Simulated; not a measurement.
## YCo5: which magnetic order is lowest

Aim: find out whether YCo5 carries moments, and which collinear order costs least.

Method: PBEsol; plane-wave spin-polarised DFT, collinear, default PAW files, self-consistent single point.

## (1) The starting structure

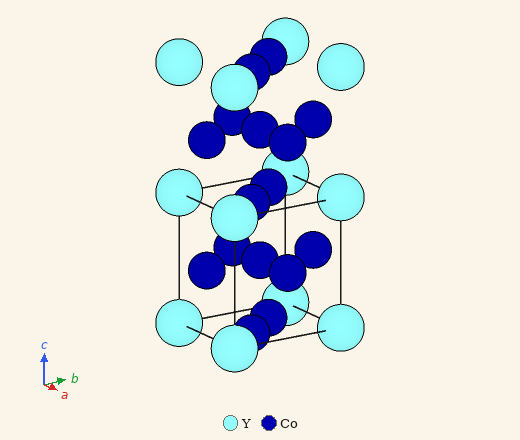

The cell as given, slightly off an axis (yttrium light teal, cobalt blue). 1×1×2 cells are drawn. Some periodic images of atoms are drawn too.

## (2) Run 1 (ferro +++++)

The first start has every moment pointing the same way.

The input, input.yaml:

```yaml
crystal:
  lattice:
    - [4.942, 0.0, 0.0]
    - [-2.471, 4.2798975455, 0.0]
    - [0.0, 0.0, 3.976]
  atoms:
    - { symbol: "Y", position: [0.0, 0.0, 0.0] }
    - { symbol: Co, position: [0.3333333333, 0.6666666667, 0.0], spin: 2.0 }
    - { symbol: Co, position: [0.6666666667, 0.3333333333, 0.0], spin: 2.0 }
    - { symbol: Co, position: [0.5, 0.0, 0.5], spin: 2.0 }
    - { symbol: Co, position: [0.5, 0.5, 0.5], spin: 2.0 }
    - { symbol: Co, position: [0.0, 0.5, 0.5], spin: 2.0 }
magnetization:
  spin_polarized: true
kpoints:
  mp_grid: { grid: [10, 10, 10] }
hamiltonian:
  xc: pbesol
scf:
  occupations: { method: fermi_dirac, width: 0.1 }
  lower_state_search: "off"
checkpoint:
  write: ground.run
  compress: false
  write_wavefunctions: false
  write_every: 100000
```

Started as:

```sh
dft run input.yaml --threads 4 --pin off --max-ram 15360MiB --backend cpu --events-out ev --progress --plain --runs-dir out
```

Numbers of over 12 decimals in the logs are rounded to 6 here.

What it wrote:

```text
Engine: dft, aarch64-unknown-linux-gnu
Pseudopotentials: kind: paw
Pseudopotential: Y, paw, valence charge 11, recommended cutoff 420 eV (normal), Y.paw
Pseudopotential: Co, paw, valence charge 17, recommended cutoff 420 eV (normal), Co.paw
Functional definition: PBEsol
  exchange = pbesol_x
  correlation = pbesol_c
Crystal: 6 atoms, lattice volume = 84.097 Å³
Basis set: ecut = 420 eV, 1675 PW (Γ)
Bands: 64, of which v1, the nominal top of the filled ones, is band 48 counted from 1 (47 counted from 0)
Symmetry: 24 space group operations
Space group: P6/mmm (ITA 191), of the structure as read, at distance tolerance 4.4e-5 Å
Magnetic group: BNS 191.233 (UNI 1463), of the structure as read, at distance tolerance 4.4e-5 Å
k-points: 84 of 1000
Non-local potential: Y, projectors of the file, l = 0: 3, l = 1: 2, l = 2: 2, l = 3: 1
Non-local potential: Co, projectors of the file, l = 0: 3, l = 1: 2, l = 2: 3, l = 3: 1
PAW form: soft (Blöchl's): semilocal exchange-correlation on the pseudo side does not see the compensation charge
PAW frozen core: Y, regenerated for the run's functional, and the local potential with it (the file was generated under x = pbe(κ = 0.804, μ = 0.219515), c = pbe(β = 0.066725))
PAW frozen core: Co, regenerated for the run's functional, and the local potential with it (the file was generated under x = pbe(κ = 0.804, μ = 0.219515), c = pbe(β = 0.066725))
PAW one-centre angular grid: Y, 590 points (default); XC on 64 Gauss nodes
PAW one-centre angular grid: Co, 590 points (default); XC on 64 Gauss nodes
Initial density: superposition of atomic densities (chi_scale 0.1, normalization cell, long waves kept (reshape's long-wave potential 0.00 eV rms))
Starting moments: Σ|m| = 10 μB on 5 of 6 sites
Initial wavefunctions: pseudopotential atomic-orbital guess
Functional: x = pbesol(κ = 0.804, μ = 0.123457), c = pbesol(β = 0.046)
SCF iter   1: F=—  HF=-29261.076383 eV  |F-HF|=—  |Δ(HF+E_count)|=         —  Δρ=6.41e-2 (↑6.11e-2 ↓6.41e-2)  dr2=6.78e0  dr2_m=5.43e-1  M=7.878 μB ∫|m|=8.560 μB  β_m=0.30  ethr=3.10e-3  ⟨swp⟩=5.6  Hψ=32757  notcnv=0  defer=155
preconditioner: auto → Kerker (q_TF=auto, 2.789 Å⁻¹)  [metal: Δε(μ)=0.003 eV  Ē_g=8.789 eV  σ=0.100 eV  W_gap=0.01  n_scr=26 (ndim 8)  ℏωp=29.8 eV  f_vac=0.000  D(μ)=9.05/eV (n_scr^D=136)]
spin=Collinear: Kerker preconditioning applied to the charge; magnetization (m = ρ↑ − ρ↓) channel mixes plain (no charge-response kernel on spin).
SCF iter   2: F=—  HF=-29260.851098 eV  |F-HF|=—  |Δ(HF+E_count)|=   2.25e-1  Δρ=9.65e-2 (↑2.88e-2 ↓9.65e-2)  dr2=9.91e0  dr2_m=1.28e0  M=7.481 μB ∫|m|=8.258 μB  β_m=0.30  ethr=3.10e-3  ⟨swp⟩=2.0  Hψ=18176  notcnv=0  defer=541
SCF iter   3: F=—  HF=-29260.866105 eV  |F-HF|=—  |Δ(HF+E_count)|=   1.50e-2  Δρ=9.14e-2 (↑2.17e-2 ↓9.14e-2)  dr2=8.51e0  dr2_m=1.30e0  M=7.262 μB ∫|m|=8.204 μB  β_m=0.30  ethr=3.10e-3  ⟨swp⟩=2.0  Hψ=14832  notcnv=0  defer=542
SCF iter   4: F=—  HF=-29260.626739 eV  |F-HF|=—  |Δ(HF+E_count)|=   2.39e-1  Δρ=1.29e-2 (↑1.18e-2 ↓1.29e-2)  dr2=5.06e-1  dr2_m=5.91e-2  M=7.301 μB ∫|m|=8.317 μB  β_m=0.30  ethr=3.10e-3  ⟨swp⟩=2.0  Hψ=13799  notcnv=0  defer=634
SCF iter   5: F=—  HF=-29260.686222 eV  |F-HF|=—  |Δ(HF+E_count)|=   5.95e-2  Δρ=5.33e-2 (↑1.17e-2 ↓5.33e-2)  dr2=2.79e0  dr2_m=4.09e-1  M=7.233 μB ∫|m|=8.314 μB  β_m=0.30  ethr=5.27e-4  ⟨swp⟩=2.2  Hψ=16408  notcnv=0  defer=633
SCF iter   6: F=—  HF=-29260.580920 eV  |F-HF|=—  |Δ(HF+E_count)|=   1.05e-1  Δρ=1.07e-2 (↑6.20e-3 ↓1.07e-2)  dr2=1.53e-1  dr2_m=1.98e-2  M=7.192 μB ∫|m|=8.352 μB  β_m=0.30  ethr=5.27e-4  ⟨swp⟩=2.0  Hψ=13651  notcnv=0  defer=618
SCF iter   7: F=—  HF=-29260.561145 eV  |F-HF|=—  |Δ(HF+E_count)|=   1.98e-2  Δρ=1.07e-2 (↑3.60e-3 ↓1.07e-2)  dr2=8.09e-2  dr2_m=2.58e-2  M=7.190 μB ∫|m|=8.415 μB  β_m=0.30  ethr=1.60e-4  ⟨swp⟩=2.4  Hψ=15494  notcnv=0  defer=619
Mixer restart at iter 7: flushing history
spin-set hold released at iteration 7 (site moments contracting): the magnetisation degrees of freedom join the quasi-Newton model from the next iteration; the mixer history was flushed
SCF iter   8: F=—  HF=-29260.581199 eV  |F-HF|=—  |Δ(HF+E_count)|=   2.01e-2  Δρ=1.83e-2 (↑5.66e-3 ↓1.83e-2)  dr2=3.96e-1  dr2_m=3.54e-2  M=7.201 μB ∫|m|=8.449 μB  β_m=0.16  ethr=8.43e-5  ⟨swp⟩=2.1  Hψ=13621  notcnv=0  defer=619  recentre
SCF iter   9: F=—  HF=-29260.567680 eV  |F-HF|=—  |Δ(HF+E_count)|=   1.35e-2  Δρ=9.05e-3 (↑2.78e-3 ↓9.05e-3)  dr2=5.78e-2  dr2_m=1.82e-2  M=7.177 μB ∫|m|=8.432 μB  β_m=0.07  ethr=8.43e-5  ⟨swp⟩=2.0  Hψ=12666  notcnv=0  defer=619
[...]
SCF iter  11: F=—  HF=-29260.578352 eV  |F-HF|=—  |Δ(HF+E_count)|=   6.48e-3  Δρ=1.42e-3 (↑1.03e-3 ↓1.42e-3)  dr2=6.59e-4  dr2_m=1.07e-3  M=7.147 μB ∫|m|=8.489 μB  β_m=0.50  ethr=3.83e-6  ⟨swp⟩=2.0  Hψ=16325  notcnv=0  defer=616
SCF iter  12: F=—  HF=-29260.579858 eV  |F-HF|=—  |Δ(HF+E_count)|=   1.51e-3  Δρ=2.19e-3 (↑2.88e-4 ↓2.19e-3)  dr2=4.27e-3  dr2_m=8.23e-4  M=7.138 μB ∫|m|=8.527 μB  β_m=0.48  ethr=6.87e-7  ⟨swp⟩=2.0  Hψ=18109  notcnv=0  defer=616
SCF iter  13: F=—  HF=-29260.579724 eV  |F-HF|=—  |Δ(HF+E_count)|=   1.34e-4  Δρ=4.98e-4 (↑4.98e-4 ↓1.78e-4)  dr2=1.59e-4  dr2_m=5.60e-5  M=7.131 μB ∫|m|=8.535 μB  β_m=0.64  ethr=6.87e-7  ⟨swp⟩=2.0  Hψ=14325  notcnv=0  defer=616
SCF iter  14: F=—  HF=-29260.579771 eV  |F-HF|=—  |Δ(HF+E_count)|=   4.64e-5  Δρ=2.40e-4 (↑2.40e-4 ↓1.74e-4)  dr2=9.65e-5  dr2_m=9.27e-6  M=7.133 μB ∫|m|=8.542 μB  β_m=0.82  ethr=1.66e-7  ⟨swp⟩=2.0  Hψ=13966  notcnv=0  defer=616
SCF iter  15: F=—  HF=-29260.579764 eV  |F-HF|=—  |Δ(HF+E_count)|=   7.18e-6  Δρ=1.66e-4 (↑6.18e-5 ↓1.66e-4)  dr2=2.88e-5  dr2_m=2.40e-6  M=7.135 μB ∫|m|=8.549 μB  β_m=0.91  ethr=1.01e-7  ⟨swp⟩=1.5  Hψ=11653  notcnv=0  defer=616
SCF iter  16: F=—  HF=-29260.579765 eV  |F-HF|=—  |Δ(HF+E_count)|=   9.85e-7  Δρ=8.19e-5 (↑4.63e-5 ↓8.19e-5)  dr2=8.03e-6  dr2_m=3.64e-7  M=7.136 μB ∫|m|=8.549 μB  β_m=0.96  ethr=3.00e-8  ⟨swp⟩=1.0  Hψ=10189  notcnv=0  defer=611
SCF iter  17: F=—  HF=-29260.579764 eV  |F-HF|=—  |Δ(HF+E_count)|=   4.77e-7  Δρ=1.08e-4 (↑1.77e-5 ↓1.08e-4)  dr2=1.17e-5  dr2_m=1.61e-6  M=7.136 μB ∫|m|=8.549 μB  β_m=0.98  ethr=8.37e-9  ⟨swp⟩=2.3  Hψ=13244  notcnv=0  defer=611
SCF iter  18: F=—  HF=-29260.579764 eV  |F-HF|=—  |Δ(HF+E_count)|=   7.19e-8  Δρ=4.60e-5 (↑2.65e-5 ↓4.60e-5)  dr2=2.76e-6  dr2_m=1.02e-7  M=7.135 μB ∫|m|=8.549 μB  β_m=0.84  ethr=8.37e-9  ⟨swp⟩=1.1  Hψ=10165  notcnv=0  defer=611
SCF iter  19: F=—  HF=-29260.579764 eV  |F-HF|=—  |Δ(HF+E_count)|=   2.78e-7  Δρ=1.05e-5 (↑5.19e-6 ↓1.05e-5)  dr2=1.50e-7  dr2_m=6.50e-9  M=7.135 μB ∫|m|=8.549 μB  β_m=0.92  ethr=2.87e-9  ⟨swp⟩=1.1  Hψ=10331  notcnv=0  defer=611
SCF iter  20: F=-29260.579764 eV  HF=-29260.579764 eV  |F-HF|=5.40e-9  |Δ(HF+E_count)|=   8.76e-9  Δρ=1.84e-6 (↑1.24e-6 ↓1.84e-6)  dr2=6.66e-9  dr2_m=2.03e-10  M=7.136 μB ∫|m|=8.549 μB  ethr=1.04e-10  ⟨swp⟩=2.0  Hψ=19509  notcnv=0
SCF 1 converged in 20 iterations: F = -29260.579764 eV  dr2 = 6.66e-9
  greatest PAW one-centre occupation: 1.001 electrons in one spin orbital (limit 2), on the Co atom at site 2 (counted from 0), in its partial waves of l = 1
SCF converged after 20 iterations
Magnetization: 7.1355 μB (51.5678 up, 44.4322 down)
Absolute magnetization: 8.5496 μB (∫|ρ↑−ρ↓|, with the PAW one-centre terms)
Spin contamination: 0.2713 ħ² per cell (⟨S²⟩ above its minimum at these occupations)
Per-site moments (μB) at R_I (Å): [(-0.170303, 1.176972), (1.549521, 1.009355), (1.549521, 1.009355), (1.572369, 1.009355), (1.572369, 1.009355), (1.572369, 1.009355)]
Free energy (F): -29260.579764 eV
Harris-Foulkes:  -29260.579764 eV  (|F-HF|=5.40e-9)
Internal energy: -29260.274678 eV  (E = F + TS)
E sigma→0 (E₀):  -29260.427221 eV
Entropy (-TS):   -0.305086 eV (-50.848 meV/atom)
Fermi energy:    15.461898 eV
--- Per-component energies (eV) ---
  E_band       = -1533.384969
  E_kinetic    = 2574.363684
  E_local      = -17834.970987  (includes V_loc(G=0)·N_el)
  E_nonlocal   = 2330.505567
  E_hartree    = 7554.632082
  E_xc         = -959.277416
  E_vxc        = -1219.102577  (∫ρ·V_xc dr)
  E_paw        = -10188.000375  (= ΣΔE_a)
  E_vpaw       = -2493.432990  (= ΣTr[D̂ρ^β])
  E_aug_tail   = 0.000353  (compensation charges beyond the density's cutoff)
  E_ewald      = -12738.618455
  E_core_change = 1.090869  (= ΣΔE_core)
  E_smearing   = -0.305086  (= −TS)
  E_closure    = -0.000000  (closes the sum)
  Σ components = -29260.579764   (vs F -29260.579764, Δ=0.00e0)
```

Run time: 19 s. Hardware: 4 threads of Arm Neoverse V2, shared host; peak memory 0.88 GiB; 74 s of CPU time.

The column dr2 measures how far the density is from self-consistency, as an energy; F and HF (Harris–Foulkes) agree once it is small.

Site moment by atom:

| atom | site moment (μB) |
| --- | --- |
| Y1 | -0.17 |
| Co2 | 1.55 |
| Co3 | 1.55 |
| Co4 | 1.57 |
| Co5 | 1.57 |
| Co6 | 1.57 |

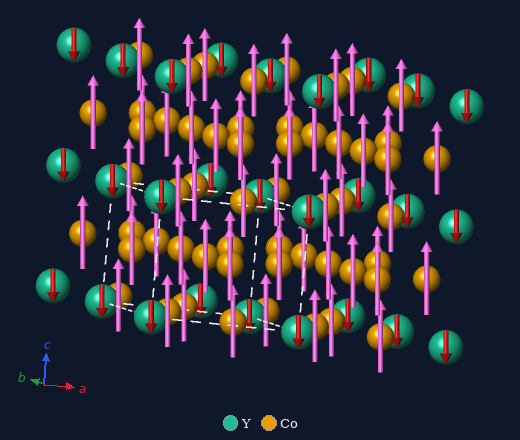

Site moment as arrows, the longest 1.57 μB. Up and down stand for the sign. Arrows give size and sign along the axis of quantisation, drawn up and down the page. Each arrow also spans its atom, so small moments look longer than they are. The two directions have two colours. 2×2×2 cells are drawn. Some periodic images of atoms are drawn too.

The run ends ferromagnetic, with moments up to 1.57 μB.

## (3) Run 2 (ferri +++−−)

Opposed moments come next; the k mesh has the same density, so that energies compare.

input.yaml, as its differences from that of step 2:

```diff
@@ -10,4 +10,4 @@
     - { symbol: Co, position: [0.5, 0.0, 0.5], spin: 2.0 }
-    - { symbol: Co, position: [0.5, 0.5, 0.5], spin: 2.0 }
-    - { symbol: Co, position: [0.0, 0.5, 0.5], spin: 2.0 }
+    - { symbol: Co, position: [0.5, 0.5, 0.5], spin: -2.0 }
+    - { symbol: Co, position: [0.0, 0.5, 0.5], spin: -2.0 }
 magnetization:
```

What it wrote:

```text
[...]
Crystal: 6 atoms, lattice volume = 84.097 Å³
Basis set: ecut = 420 eV, 1675 PW (Γ)
Bands: 64, of which v1, the nominal top of the filled ones, is band 48 counted from 1 (47 counted from 0)
Symmetry: 8 space group operations
[...]
k-points: 186 of 1000
[...]
Starting moments: Σ|m| = 10 μB on 5 of 6 sites
[...]
SCF iter   1: F=—  HF=-29260.310729 eV  |F-HF|=—  |Δ(HF+E_count)|=         —  Δρ=8.57e-2 (↑7.49e-2 ↓8.57e-2)  dr2=8.59e0  dr2_m=1.96e0  M=1.084 μB ∫|m|=7.182 μB  β_m=0.30  ethr=3.10e-3  ⟨swp⟩=5.1  Hψ=72662  notcnv=0  defer=705
[...]
SCF iter  81: F=—  HF=-29260.055002 eV  |F-HF|=—  |Δ(HF+E_count)|=   6.23e-2  Δρ=3.46e-2 (↑1.03e-2 ↓3.46e-2)  dr2=8.16e-1  dr2_m=2.79e-1  M=3.399 μB ∫|m|=4.573 μB  ethr=1.04e-6  ⟨swp⟩=1.0  Hψ=76571  notcnv=0
[...]
iteration 81: the SCF's residuals had fallen too slowly under its mixing. It goes on by minimising its free energy, and can end on another state than longer mixing would; under `scf.algorithm: density_mixing` no SCF does so, but by `scf.convergence.dm_fallback`
SCF iter  82: F=—  HF=-29260.537790 eV  |F-HF|=—  |Δ(HF+E_count)|=   4.83e-1  Δρ=2.97e-2 (↑2.10e-2 ↓2.97e-2)  dr2=8.07e-1  dr2_m=2.95e-1  M=6.842 μB ∫|m|=7.911 μB  ethr=1.04e-6  ⟨swp⟩=5.8  Hψ=183816  notcnv=0
[...]
SCF iter  87: F=-29260.579764 eV  HF=-29260.579764 eV  |F-HF|=1.37e-9  |Δ(HF+E_count)|=  1.09e-11  Δρ=1.39e-6 (↑6.53e-7 ↓1.39e-6)  dr2=1.13e-9  dr2_m=5.20e-10  M=7.136 μB ∫|m|=8.549 μB  ethr=1.16e-12  ⟨swp⟩=1.0  Hψ=78732  notcnv=0
SCF 1 converged in 87 iterations: F = -29260.579764 eV  dr2 = 1.13e-9
[...]
SCF converged after 87 iterations
Magnetization: 7.1355 μB (51.5678 up, 44.4322 down)
Absolute magnetization: 8.5497 μB (∫|ρ↑−ρ↓|, with the PAW one-centre terms)
[...]
Per-site moments (μB) at R_I (Å): [(-0.170307, 1.176972), (1.549529, 1.009355), (1.549529, 1.009355), (1.572368, 1.009355), (1.572376, 1.009355), (1.572376, 1.009355)]
Free energy (F): -29260.579764 eV
[...]
Internal energy: -29260.274679 eV  (E = F + TS)
E sigma→0 (E₀):  -29260.427221 eV
Entropy (-TS):   -0.305085 eV (-50.848 meV/atom)
Fermi energy:    15.461914 eV
[...]
--- Band table (eV; the first three rows and the last of 372) ---
  k-point 0 ↑: bands = [... 44 lower, 13.9009, 14.1594, 14.1594, 15.0150, 15.0150, 15.0238, 16.3912, 16.6499, ... 12 higher]
  k-point 1 ↑: bands = [... 44 lower, 13.9040, 14.1774, 14.1774, 14.8965, 14.8965, 15.0238, 16.1302, 16.3861, ... 12 higher]
  k-point 2 ↑: bands = [... 44 lower, 13.9192, 14.2529, 14.2529, 14.5839, 14.5839, 15.0239, 15.0255, 16.3681, ... 12 higher]
  k-point 185 ↓: bands = [... 44 lower, 15.5022, 15.5977, 15.6989, 15.8208, 15.8223, 16.2300, 16.4436, 16.4698, ... 12 higher]
```

Elapsed: 7.8 min, on 4 threads; peak memory 5.7 GiB.

Site moment by atom:

| atom | site moment (μB) |
| --- | --- |
| Y1 | -0.17 |
| Co2 | 1.55 |
| Co3 | 1.55 |
| Co4 | 1.57 |
| Co5 | 1.57 |
| Co6 | 1.57 |

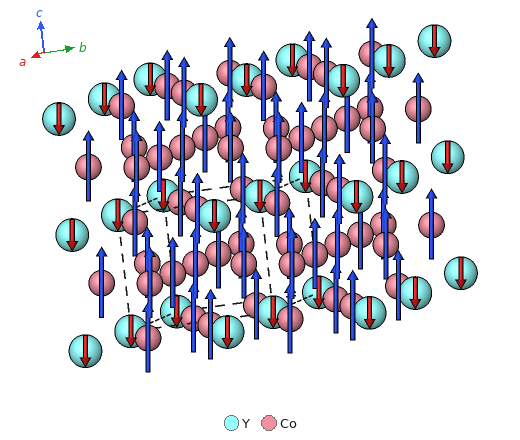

Site moment as arrows, the longest 1.57 μB. Up and down stand for the sign. Arrows give size and sign along the axis of quantisation, drawn up and down the page. Each arrow also spans its atom, so small moments look longer than they are. The two directions have two colours. 2×2×2 cells are drawn. Some periodic images of atoms are drawn too.

The run ends ferromagnetic, with moments up to 1.57 μB; some typed moments turned over.

## (4) Order 3, typed as antiferro q=(0,1/2,0) +−+−+−−+−+

Wavevectors q are in fractions of the reciprocal vectors of the first cell as typed.

The cell is doubled to 12 atoms to hold this order.

input.yaml, the sections that differ from step 3:

```yaml
crystal:
  lattice:
    - [4.942, 0.0, 0.0]
    - [-4.942, 8.559795091, 0.0]
    - [0.0, 0.0, 3.976]
  atoms:
    - { symbol: "Y", position: [0.0, 0.0, 0.0] }
    - { symbol: "Y", position: [0.0, 0.5, 0.0] }
    - { symbol: Co, position: [0.3333333333, 0.3333333334, 0.0], spin: 2.0 }
    - { symbol: Co, position: [0.3333333333, 0.8333333333, 0.0], spin: -2.0 }
    - { symbol: Co, position: [0.6666666667, 0.1666666666, 0.0], spin: 2.0 }
    - { symbol: Co, position: [0.6666666667, 0.6666666666, 0.0], spin: -2.0 }
    - { symbol: Co, position: [0.5, 0.0, 0.5], spin: 2.0 }
    - { symbol: Co, position: [0.5, 0.5, 0.5], spin: -2.0 }
    - { symbol: Co, position: [0.5, 0.25, 0.5], spin: -2.0 }
    - { symbol: Co, position: [0.5, 0.75, 0.5], spin: 2.0 }
    - { symbol: Co, position: [0.0, 0.25, 0.5], spin: -2.0 }
    - { symbol: Co, position: [0.0, 0.75, 0.5], spin: 2.0 }
kpoints:
  mp_grid: { grid: [10, 5, 10] }
# magnetization, hamiltonian, scf, checkpoint: as in step 3
```

What it wrote:

```text
Engine: dft, aarch64-unknown-linux-gnu
Pseudopotentials: kind: paw
Pseudopotential: Y, paw, valence charge 11, recommended cutoff 420 eV (normal), Y.paw
Pseudopotential: Co, paw, valence charge 17, recommended cutoff 420 eV (normal), Co.paw
Functional definition: PBEsol
  exchange = pbesol_x
  correlation = pbesol_c
Crystal: 12 atoms, lattice volume = 168.195 Å³
Basis set: ecut = 420 eV, 3309 PW (Γ)
Bands: 128, of which v1, the nominal top of the filled ones, is band 96 counted from 1 (95 counted from 0)
Symmetry: 4 space group operations
[...]
SCF iter  77: F=—  HF=-58520.482643 eV  |F-HF|=—  |Δ(HF+E_count)|=   3.15e-4  Δρ=7.46e-4 (↑7.12e-4 ↓7.46e-4)  dr2=2.00e-3  dr2_m=3.04e-4  M=-0.007 μB ∫|m|=13.860 μB  β_m=0.56  ethr=2.68e-8  ⟨swp⟩=2.0  Hψ=35996  notcnv=0  defer=2410
SCF iter  78: F=—  HF=-58520.482654 eV  |F-HF|=—  |Δ(HF+E_count)|=   1.10e-5  Δρ=6.97e-4 (↑6.31e-4 ↓6.97e-4)  dr2=1.96e-3  dr2_m=1.78e-4  M=-0.009 μB ∫|m|=13.865 μB  β_m=0.35  ethr=2.68e-8  ⟨swp⟩=2.0  Hψ=46912  notcnv=0  defer=2410
Error: SIGTERM received: cancelled by the caller after 78 completed SCF iterations
```

It took 12 min on 4 threads; peak memory 3.1 GiB.

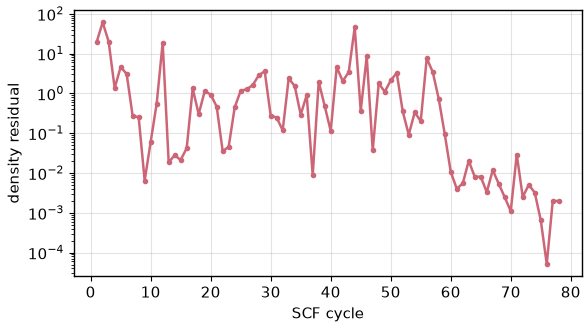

Residual by cycle in this run.

The run was cut off at its time limit.

After 78 cycles the residual stands at 0.0020.

The program's message: “Error: SIGTERM received: cancelled by the caller after 78 completed SCF iterations”

## (5) Order 4, typed as antiferro q=(1/2,1/2,1/2) +−+−+−+−−+

The density is converged from the given moments; the state reached depends on that start.

The cell is doubled to 12 atoms to hold this order.

input.yaml, the sections that differ from step 4:

```yaml
crystal:
  lattice:
    - [9.884, 0.0, 0.0]
    - [2.471, 4.2798975455, 0.0]
    - [4.942, 0.0, 3.976]
  atoms:
    - { symbol: "Y", position: [0.0, 0.0, 0.0] }
    - { symbol: "Y", position: [0.5, 0.0, 0.0] }
    - { symbol: Co, position: [0.8333333333, 0.6666666667, 0.0], spin: 2.0 }
    - { symbol: Co, position: [0.3333333333, 0.6666666667, 0.0], spin: -2.0 }
    - { symbol: Co, position: [0.1666666667, 0.3333333333, 0.0], spin: 2.0 }
    - { symbol: Co, position: [0.6666666667, 0.3333333333, 0.0], spin: -2.0 }
    - { symbol: Co, position: [0.0, 0.0, 0.5], spin: 2.0 }
    - { symbol: Co, position: [0.5, 0.0, 0.5], spin: -2.0 }
    - { symbol: Co, position: [0.75, 0.5, 0.5], spin: 2.0 }
    - { symbol: Co, position: [0.25, 0.5, 0.5], spin: -2.0 }
    - { symbol: Co, position: [0.5, 0.5, 0.5], spin: -2.0 }
    - { symbol: Co, position: [0.0, 0.5, 0.5], spin: 2.0 }
kpoints:
  mp_grid: { grid: [5, 10, 10] }
# magnetization, hamiltonian, scf, checkpoint: as in step 4
```

What it wrote:

```text
[...]
Crystal: 12 atoms, lattice volume = 168.195 Å³
Basis set: ecut = 420 eV, 3335 PW (Γ)
Bands: 128, of which v1, the nominal top of the filled ones, is band 96 counted from 1 (95 counted from 0)
Symmetry: 2 space group operations
[...]
k-points: 141 of 500 (time reversal used)
[...]
Starting moments: Σ|m| = 20 μB on 10 of 12 sites
[...]
Free energy (F): -58520.002797 eV
[...]
Internal energy: -58519.203335 eV  (E = F + TS)
E sigma→0 (E₀):  -58519.603066 eV
Entropy (-TS):   -0.799462 eV (-66.622 meV/atom)
Fermi energy:    15.249209 eV
[...]
[key lines of the parts left out:]
SCF converged after 44 iterations
Magnetization: 0.0000 μB (96.0000 up, 96.0000 down)
```

Wall time 4 min (4 threads); peak memory 3.2 GiB; 16 min of CPU time.

The run ends antiferromagnetic, with moments up to 1.15 μB, 96.4 meV an atom above the first run in free energy.

[end of part 1 of 2]

[Logs and program files are shortened in this print: banners, set-up blocks, solver, clock and traceback lines can be left out without a mark of their own.]

[Logs are printed without paths, hosts, clocks, repeated set-up lines and the standing remarks that a program may print on its own settings, such as how far it seeks lower states.]

[Hosts, paths, dates, database ids (printed as entryN), source tags and the programs' standing remarks are cut or masked in the printed files.]

[Where a cell is said to come from a database of computed structures, the database is the Materials Project.]
